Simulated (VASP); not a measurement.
# La: density of states

La in the hexagonal space group P6₃/mmc, with a = 3.703 Å and c = 11.913 Å. Computed with rev-vdW-DF2 in VASP (12 × 12 × 4 k-points). The cell was relaxed with rev-vdW-DF2. Zero is the Fermi level.

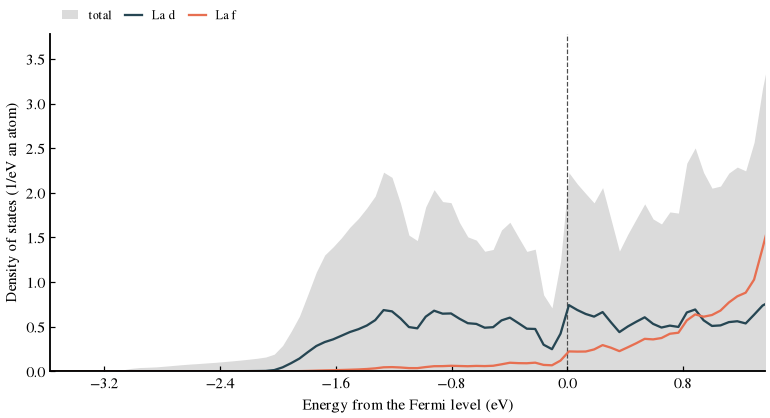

The density of states at the Fermi level is 2.0 per eV and atom. By $\gamma = \pi^2 k_B^2 N(E_F)/3$ this means an electronic heat capacity of 4.7 mJ/(mol K²) times the temperature, before electron–phonon coupling raises it. From about −3.1 eV up to zero the filled states follow one another without a break and hold 3 electrons an atom. The run's other 8 electrons an atom lie deeper. The curves by orbital count only what lies inside spheres round the atoms. rev-vdW-DF2 puts the empty La 4f states 2 to 3 eV too low.

Cost of the run (VASP, SCF and DOS, rev-vdW-DF2, La, 4 atoms, k-mesh 12×12×4, cutoff 400 eV): 68 s of wall time on 4 MPI ranks of Intel Xeon 6975P-C (Granite Rapids), shared host.
